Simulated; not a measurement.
**NbInO4 (P2/c): relaxation for a chemical potential**

A reference phase for chemical potentials: NbInO4 (P2/c).

Main program and level: unnamed code; plane-wave PAW DFT, r2SCAN; relaxation of a reference phase for chemical potentials; PAW set soft_1.

**1. The structure**

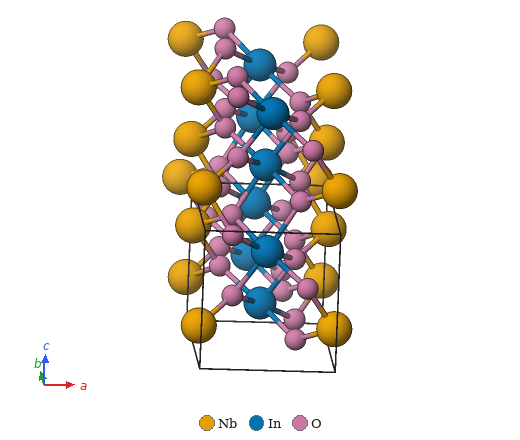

The starting structure, seen slightly off an axis (niobium orange, indium blue, oxygen pink). 1×2×2 cells are drawn. Some periodic images of atoms are drawn too.

**2. Reference phase**

Cell and atoms are relaxed together, until forces and stress fall under their thresholds.

Input file r2scan/input.yaml:

```yaml
crystal:
  lattice:
    - [4.8787777, 0.0, 0.0]
    - [0.0, 5.8299481, 0.0]
    - [-0.0778573, 0.0, 5.1842395]
  atoms:
    - { symbol: Nb, position: [0.0, 0.82071799, 0.75] }
    - { symbol: Nb, position: [0.0, 0.17928201, 0.25] }
    - { symbol: In, position: [0.5, 0.31934391, 0.75] }
    - { symbol: In, position: [0.5, 0.68065609, 0.25] }
    - { symbol: O, position: [0.26128054, 0.38287784, 0.40289892] }
    - { symbol: O, position: [0.73871946, 0.38287784, 0.09710108] }
    - { symbol: O, position: [0.73871946, 0.61712216, 0.59710108] }
    - { symbol: O, position: [0.26128054, 0.61712216, 0.90289892] }
    - { symbol: O, position: [0.21611699, 0.89714857, 0.43666812] }
    - { symbol: O, position: [0.78388301, 0.89714857, 0.06333188] }
    - { symbol: O, position: [0.78388301, 0.10285143, 0.56333188] }
    - { symbol: O, position: [0.21611699, 0.10285143, 0.93666812] }
basis:
  ecutwfc: 500
  xc_grid: 2
hamiltonian:
  xc: r2scan
  pseudopotentials: { kind: paw, paw: { folder: soft_1 } }
kpoints:
  mp_grid: { grid: [6, 5, 5] }
scf:
  occupations: { method: fermi_dirac, width: 0.01 }
  max_iter: 150
output:
  forces: true
  stress: true
relax:
  f_tol: 0.01
  max_steps: 60
  cell: {}
checkpoint:
  write: "../r2scan.run"
  compress: false
  write_wavefunctions: false
  write_every: 100000
```

Started as:

```
dft run input.yaml --threads 4 --pin off --max-ram 6594MiB --backend cpu --events-out ev --progress --plain --runs-dir out
```

Numbers of over 12 decimals in the logs are rounded to 6 here.

Log:

```text
[... repeated set-up lines and file paths are left out, and long positions are rounded to six places ...]
Engine: dft, x86_64-unknown-linux-gnu
Pseudopotentials: kind: paw
Pseudopotential: Nb, paw, valence charge 13, recommended cutoff 500 eV (meta_gga), soft_1/Nb.paw
Pseudopotential: In, paw, valence charge 13, recommended cutoff 500 eV (meta_gga), soft_1/In.paw
Pseudopotential: O, paw, valence charge 6, recommended cutoff 500 eV (meta_gga), soft_1/O.paw
Functional definition: r2SCAN
  parameter k0 = 0.174
  parameter k1 = 0.065
  parameter a1 = 4.9479
  exchange = r2scan_x(k0 = k0, k1 = k1, a1 = a1)
  correlation = r2scan_c
Crystal: 12 atoms, lattice volume = 147.455 Å³
Basis set: ecut = 500 eV, 3753 PW (Γ), exchange–correlation on 72×90×80 points (8 copies of the dense FFT grid, shifted against one another)
Bands: 62, of which v1, the nominal top of the filled ones, is band 50 counted from 1 (49 counted from 0)
Symmetry: 4 space group operations
Space group: P2/c (ITA 13), of the structure as read, at distance tolerance 5.3e-5 Å
k-points: 48 of 150
Non-local potential: Nb, projectors of the file, l = 0: 3, l = 1: 2, l = 2: 2, l = 3: 1
Non-local potential: In, projectors of the file, l = 0: 2, l = 1: 2, l = 2: 2, l = 3: 1
Non-local potential: O, projectors of the file, l = 0: 2, l = 1: 2, l = 2: 1
PAW form: soft (Blöchl's): semilocal exchange-correlation on the pseudo side does not see the compensation charge
PAW frozen core: Nb, regenerated for the run's functional (the file was generated under x = pbe(κ = 0.804, μ = 0.219515), c = pbe(β = 0.066725))
PAW frozen core: In, regenerated for the run's functional (the file was generated under x = pbe(κ = 0.804, μ = 0.219515), c = pbe(β = 0.066725))
PAW frozen core: O, regenerated for the run's functional (the file was generated under x = pbe(κ = 0.804, μ = 0.219515), c = pbe(β = 0.066725))
PAW one-centre angular grid: Nb, 590 points (default); XC on 160 Gauss nodes
PAW one-centre angular grid: In, 590 points (default); XC on 160 Gauss nodes
PAW one-centre angular grid: O, 302 points (default); XC on 160 Gauss nodes
Initial density: superposition of atomic densities (chi_scale 0.1, normalization cell, long waves kept (reshape's long-wave potential 0.01 eV rms))
Initial wavefunctions: pseudopotential atomic-orbital guess
Functional: x = r2scan, c = r2scan; τ floored in thin density (d = 2e-4 eV/Å³)
SCF iter   1: F=—  HF=-24911.316425 eV  |F-HF|=—  |Δ(HF+E_count)|=         —  Δρ=9.76e-2  dr2=1.51e1  dr2_τ=1.52e0  ethr=3.10e-3  ⟨swp⟩=6.0  Hψ=10901  notcnv=0  defer=4
preconditioner: auto → Resta (q_TF=auto, 2.557 Å⁻¹)  ε∞=3.9  [insulator: Δε(μ)=4.795 eV  Ē_g=17.654 eV  σ=0.010 eV  W_gap=1.00  n_scr=38 (ndim 8)  ℏωp=30.0 eV  f_vac=0.000  D(μ)=0.00/eV (n_scr^D=0)  ε∞_Penn≈3.9]
SCF iter   2: F=—  HF=-24908.894179 eV  |F-HF|=—  |Δ(HF+E_count)|=    2.42e0  Δρ=4.77e-2  dr2=1.45e0  dr2_τ=7.19e-1  ethr=3.10e-3  ⟨swp⟩=3.0  Hψ=6402  notcnv=0  defer=255
SCF iter   3: F=—  HF=-24908.963176 eV  |F-HF|=—  |Δ(HF+E_count)|=   6.90e-2  Δρ=2.24e-2  dr2=4.62e-1  dr2_τ=3.03e-2  ethr=1.45e-3  ⟨swp⟩=2.0  Hψ=4192  notcnv=0  defer=111
automatic band count: iteration 3 solves 59 bands in place of 62: the levels show a gap, and the empty bands left out lie too high to hold charge; the band table lists the bands solved (type scf.n_extra_bands for more)
SCF iter   4: F=—  HF=-24908.993238 eV  |F-HF|=—  |Δ(HF+E_count)|=   3.01e-2  Δρ=4.94e-3  dr2=2.99e-2  dr2_τ=3.87e-3  ethr=4.62e-4  ⟨swp⟩=2.0  Hψ=4998  notcnv=0  defer=111
SCF iter   5: F=—  HF=-24908.993063 eV  |F-HF|=—  |Δ(HF+E_count)|=   1.75e-4  Δρ=2.14e-3  dr2=5.38e-3  dr2_τ=7.68e-4  ethr=2.99e-5  ⟨swp⟩=2.6  Hψ=5001  notcnv=0  defer=111
SCF iter   6: F=—  HF=-24908.992909 eV  |F-HF|=—  |Δ(HF+E_count)|=   1.55e-4  Δρ=5.15e-4  dr2=3.70e-4  dr2_τ=3.01e-5  ethr=5.38e-6  ⟨swp⟩=2.2  Hψ=4526  notcnv=0  defer=112
SCF iter   7: F=—  HF=-24908.993050 eV  |F-HF|=—  |Δ(HF+E_count)|=   1.42e-4  Δρ=1.08e-4  dr2=3.03e-5  dr2_τ=4.85e-6  ethr=3.70e-7  ⟨swp⟩=2.5  Hψ=4279  notcnv=0  defer=108
SCF iter   8: F=—  HF=-24908.993047 eV  |F-HF|=—  |Δ(HF+E_count)|=   3.05e-6  Δρ=3.54e-5  dr2=2.34e-6  dr2_τ=1.06e-7  ethr=3.03e-8  ⟨swp⟩=2.7  Hψ=4878  notcnv=0  defer=108
SCF iter   9: F=—  HF=-24908.993048 eV  |F-HF|=—  |Δ(HF+E_count)|=   5.60e-7  Δρ=7.38e-6  dr2=1.11e-7  dr2_τ=8.94e-9  ethr=2.34e-9  ⟨swp⟩=3.0  Hψ=5748  notcnv=0  defer=108
SCF iter  10: F=-24908.993048 eV  HF=-24908.993048 eV  |F-HF|=4.66e-10  |Δ(HF+E_count)|=   7.60e-9  Δρ=1.22e-6  dr2=1.96e-9  dr2_τ=1.36e-10  ethr=1.00e-10  ⟨swp⟩=4.0  Hψ=8947  notcnv=0
SCF 1 converged in 10 iterations: F = -24908.993048 eV  dr2 = 1.96e-9
  greatest PAW one-centre occupation: 1.001 electrons in one spin orbital (limit 2), on the Nb atom at site 1 (counted from 0), in its partial waves of l = 0
relax step   1: F+E_penalty+E_count = -24908.99304777 eV  Δ(F+E_penalty+E_count) = +0.000e0 eV  max|allowed force component| = 4.144e-1 eV/Å  Δτ_max = 0.0000 Å  P = -4.425 GPa  Ω = 147.455 Å³  (10 SCF iters, dr2 threshold 1.00e-7 eV, accepted)
[... the SCF cycles and remarks between the steps are left out from here to the last step ...]
relax step   2: F+E_penalty+E_count = -24909.05313464 eV  Δ(F+E_penalty+E_count) = -6.009e-2 eV  max|allowed force component| = 1.037e-1 eV/Å  Δτ_max = 0.0161 Å  P = +0.591 GPa  Ω = 144.743 Å³  energy of the carried Pulay correction = +1.667e-3 eV  (6 SCF iters, dr2 threshold 1.20e-6 eV, accepted)
relax step   3: F+E_penalty+E_count = -24909.05463447 eV  Δ(F+E_penalty+E_count) = -1.500e-3 eV  max|allowed force component| = 3.578e-2 eV/Å  Δτ_max = 0.0058 Å  P = +0.015 GPa  Ω = 145.128 Å³  energy of the carried Pulay correction = +1.427e-3 eV  (4 SCF iters, dr2 threshold 1.20e-6 eV, accepted)
relax step   4: F+E_penalty+E_count = -24909.05474806 eV  Δ(F+E_penalty+E_count) = -1.136e-4 eV  max|allowed force component| = 2.151e-2 eV/Å  Δτ_max = 0.0011 Å  P = -0.040 GPa  Ω = 145.179 Å³  energy of the carried Pulay correction = +1.396e-3 eV  (5 SCF iters, dr2 threshold 8.00e-8 eV, accepted)
relax step   5: F+E_penalty+E_count = -24909.05480407 eV  Δ(F+E_penalty+E_count) = -5.601e-5 eV  max|allowed force component| = 2.415e-2 eV/Å  Δτ_max = 0.0011 Å  P = -0.020 GPa  Ω = 145.171 Å³  energy of the carried Pulay correction = +1.401e-3 eV  (5 SCF iters, dr2 threshold 2.89e-8 eV, accepted)
relax step   6: F+E_penalty+E_count = -24909.05484417 eV  Δ(F+E_penalty+E_count) = -4.009e-5 eV  max|allowed force component| = 3.724e-3 eV/Å  Δτ_max = 0.0011 Å  P = +0.002 GPa  Ω = 145.165 Å³  energy of the carried Pulay correction = +1.405e-3 eV  (5 SCF iters, dr2 threshold 3.64e-8 eV, accepted)
Initial wavefunctions: pseudopotential atomic-orbital guess (no wavefunctions were taken with the density)
iter 1 solved again at ethr=5.23e-8 eV; its pass at ethr=3.10e-3 eV (dr2=5.23e-5 eV) is discarded
SCF iter   1: F=—  HF=-24909.053340 eV  |F-HF|=—  |Δ(HF+E_count)|=         —  Δρ=5.72e-5  dr2=4.72e-7  dr2_τ=2.25e-6  ethr=5.23e-8  ⟨swp⟩=3.2  Hψ=20302  notcnv=0
SCF iter   2: F=—  HF=-24909.053338 eV  |F-HF|=—  |Δ(HF+E_count)|=   2.76e-6  Δρ=2.99e-5  dr2=1.47e-7  dr2_τ=1.58e-7  ethr=4.72e-10  ⟨swp⟩=2.0  Hψ=4309  notcnv=0
SCF iter   3: F=—  HF=-24909.053338 eV  |F-HF|=—  |Δ(HF+E_count)|=   2.73e-7  Δρ=7.88e-6  dr2=6.51e-8  dr2_τ=1.37e-8  ethr=1.47e-10  ⟨swp⟩=2.0  Hψ=4992  notcnv=0
SCF iter   4: F=—  HF=-24909.053338 eV  |F-HF|=—  |Δ(HF+E_count)|=   9.86e-9  Δρ=1.13e-6  dr2=1.48e-9  dr2_τ=1.60e-10  ethr=6.51e-11  ⟨swp⟩=2.4  Hψ=4408  notcnv=0
SCF iter   5: F=-24909.053338 eV  HF=-24909.053338 eV  |F-HF|=7.28e-12  |Δ(HF+E_count)|=  2.22e-10  Δρ=3.11e-7  dr2=9.74e-11  dr2_τ=1.19e-11  ethr=1.00e-12  ⟨swp⟩=3.0  Hψ=12346  notcnv=0
SCF 7 converged in 5 iterations: F = -24909.053338 eV  dr2 = 9.74e-11
relax step   7: F+E_penalty+E_count = -24909.05333795 eV  Δ(F+E_penalty+E_count) = +1.506e-3 eV  max|allowed force component| = 3.548e-3 eV/Å  Δτ_max = 0.0000 Å  P = +0.009 GPa  Ω = 145.165 Å³  stress off target by 1.60e-2 GPa  SCF on the basis re-selected at this cell (its energy is not comparable with the rows above)  (5 SCF iters)
basis re-selected at this cell: Δ(F+E_penalty+E_count) = +1.506e-3 eV, ΔP = +0.007 GPa vs the last step (what re-selecting the basis moved, of the pressure what is left beyond the Pulay correction that the steps carried, after the strain that the cell walked [...]
SCF converged after 5 iterations
Free energy (F): -24909.053338 eV
Harris-Foulkes:  -24909.053338 eV  (|F-HF|=7.28e-12)
Internal energy: -24909.053338 eV  (E = F + TS)
E sigma→0 (E₀):  -24909.053338 eV
Fermi energy:    10.367815 eV
--- Per-component energies (eV) ---
  E_band       = -395.322230
  E_kinetic    = 2543.195766
  E_local      = -6276.154779  (includes V_loc(G=0)·N_el)
  E_nonlocal   = 1251.786340
  E_hartree    = 2311.939267
  E_xc         = -1147.952415
  E_vxc        = -1447.023333  (∫ρ·V_xc dr)
  E_paw        = -15995.320077  (= ΣΔE_a)
  E_vpaw       = -1183.104760  (= ΣTr[D̂ρ^β])
  E_aug_tail   = 0.001992  (compensation charges beyond the density's cutoff)
  E_vtau       = 92.097762  (kinetic-family band-sum trace: ∫τ·v_τ [+ j·A + Jᵃ·Aᵃ] dr)
  E_ewald      = -7597.840141
  E_core_change = 1.290710  (= ΣΔE_core)
  E_smearing   = -0.000000  (= −TS)
  E_closure    = 0.000000  (closes the sum)
  Σ components = -24909.053338   (vs F -24909.053338, Δ=0.00e0)
--- Forces (eV/Å), atoms counted from 1 ---
  atom   1  Nb    -0.00000000    -0.00354839     0.00000000
  atom   2  Nb     0.00000000     0.00354839    -0.00000000
  atom   3  In    -0.00000000     0.00000530     0.00000000
  atom   4  In     0.00000000    -0.00000530    -0.00000000
  atom   5  O      0.00096071     0.00193909    -0.00050125
  atom   6  O     -0.00096071     0.00193909     0.00050125
  atom   7  O     -0.00096071    -0.00193909     0.00050125
  atom   8  O      0.00096071    -0.00193909    -0.00050125
  atom   9  O      0.00164182     0.00186606     0.00149729
  atom  10  O     -0.00164182     0.00186606    -0.00149729
  atom  11  O     -0.00164182    -0.00186606    -0.00149729
  atom  12  O      0.00164182    -0.00186606     0.00149729
  max |Σ_I F_I| component: 4.34e-19 eV/Å
--- Stress (GPa, compression-positive) ---
        0.008947       0.000000       0.006284
        0.000000       0.015971      -0.000000
        0.006283      -0.000000       0.001578
  P = ⅓ Tr σ = 0.0088 GPa (0.088 kbar)
--- Relaxed structure (6 steps of the walk, 6 accepted, 1 SCFs on fresh bases) ---
  F+E_penalty+E_count = -24909.05333795 eV   max|allowed force component| = 3.548e-3 eV/Å   (the final SCF, on the basis selected at the relaxed cell)
  cell:  # Å, volume = 145.1651 Å³
    - [4.858774, 0.0, -0.00680311]
    - [0.0, 5.797632, 0.0]
    - [-0.084767, 0.0, 5.153412]
  atoms:
    - { symbol: Nb, position: [1.734723475976807e-18, 0.821762, 0.75] }
    - { symbol: Nb, position: [0.0, 0.178238, 0.25] }
    - { symbol: In, position: [0.500000, 0.318792, 0.75] }
    - { symbol: In, position: [0.5, 0.681208, 0.25] }
    - { symbol: O, position: [0.259641, 0.381124, 0.401470] }
    - { symbol: O, position: [0.740359, 0.381124, 0.098530] }
    - { symbol: O, position: [0.740359, 0.618876, 0.598530] }
    - { symbol: O, position: [0.259641, 0.618876, 0.901470] }
    - { symbol: O, position: [0.214793, 0.897284, 0.438482] }
    - { symbol: O, position: [0.785207, 0.897284, 0.061518] }
    - { symbol: O, position: [0.785207, 0.102716, 0.561518] }
    - { symbol: O, position: [0.214793, 0.102716, 0.938482] }
```

Wall time 47 s (4 threads of Intel Xeon Platinum 8488C (Sapphire Rapids), shared host); peak memory 0.94 GiB.

Step by step:

```csv
step,energy less that of the first step (eV),largest force component (eV/Å),pressure (GPa),volume (Å³)
1,0.0000,0.4144,-4.42,147.46
2,-0.0601,0.1037,0.59,144.74
3,-0.0616,0.0358,0.01,145.13
4,-0.0617,0.0215,-0.04,145.18
5,-0.0618,0.0241,-0.02,145.17
6,-0.0618,0.0037,0.00,145.17
7*,-0.0603,0.0035,0.01,145.17
```

Relaxation steps marked * repeat the geometry before them on a plane-wave basis chosen anew for their cell, so energy and pressure can jump there.

The run keeps the 4 symmetry operations that it works with, so distortions that break them were not tested.

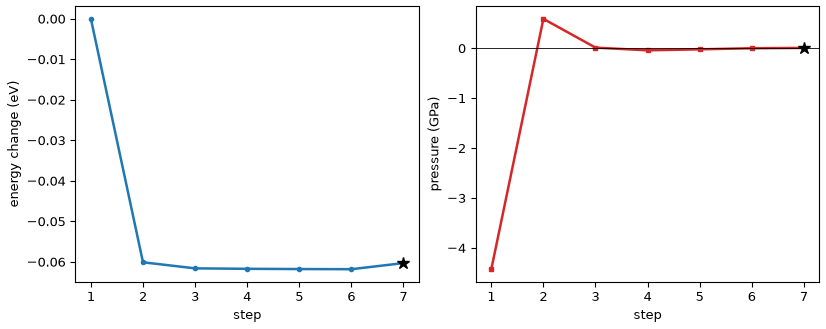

Energy and pressure along the relaxation. Stars mark steps on a basis chosen anew.

```csv
cell as run,before,after,change
a (Å),4.879,4.859,-0.4 %
b (Å),5.830,5.798,-0.6 %
c (Å),5.185,5.154,-0.6 %
β (°),90.86,91.02,+0.2 %
volume (Å³/atom),12.29,12.10,-1.6 %
```

The atoms that moved most (Å, as changes of fractional coordinates times the final cell):

```csv
atom,dx,dy,dz,length
O5,-0.008,-0.010,-0.007,0.015
O8,-0.008,0.010,-0.007,0.015
O6,0.008,-0.010,0.007,0.015
O7,0.008,0.010,0.007,0.015
O12,-0.007,-0.001,0.009,0.011
O10,0.007,0.001,-0.009,0.011
O9,-0.007,0.001,0.009,0.011
O11,0.007,-0.001,-0.009,0.011
```

The relaxed structure:

```xyz
12
Lattice="4.8588 0.0000 -0.0068 0.0000 5.7976 0.0000 -0.0848 0.0000 5.1534" Properties=species:S:1:pos:R:3 pbc="T T T"
Nb   -0.0636    4.7643    3.8651
Nb   -0.0212    1.0334    1.2884
In    2.3658    1.8482    3.8617
In    2.4082    3.9494    1.2850
O     1.2275    2.2096    2.0672
O     3.5889    2.2096    0.5027
O     3.5465    3.5880    3.0794
O     1.1851    3.5880    4.6439
O     1.0065    5.2021    2.2582
O     3.8099    5.2021    0.3117
O     3.7675    0.5955    2.8884
O     0.9641    0.5955    4.8349
```

This step gave:

```yaml
energy_per_atom_on_the_program_s_zero: -2075.7544 eV
```

The relaxation ends with a largest force component of 0.0035 eV/Å and a pressure of 0.01 GPa.

**3. Outcome**

```yaml
formation_energy_from_nb_bcc_in_body_centred_tetragonal_and_o_o2_molecule: -2.505 eV/atom
volume_per_atom_start_and_end: 12.29 and 12.10 Å³
cell_vectors_at_the_end_lengths: 4.859, 5.798, 5.154 Å
```

The cell shrank by 1.6 % in volume. First to last step the energy falls by 0.060 eV, across changes of basis; the largest move, 0.015 Å, is that of O5 and 3 other atoms alike. The energy per atom is on the program's own zero and has a meaning only in differences between runs alike.

[Logs are printed without paths, hosts, clocks, repeated set-up lines and the standing remarks that a program may print on its own settings, such as how far it seeks lower states.]

[Elemental Th, Pa, Ac and Ra were run at their measured lattice, without relaxation.]

[Hosts, paths, dates, database ids (printed as entryN), source tags and the programs' standing remarks are cut or masked in the printed files.]
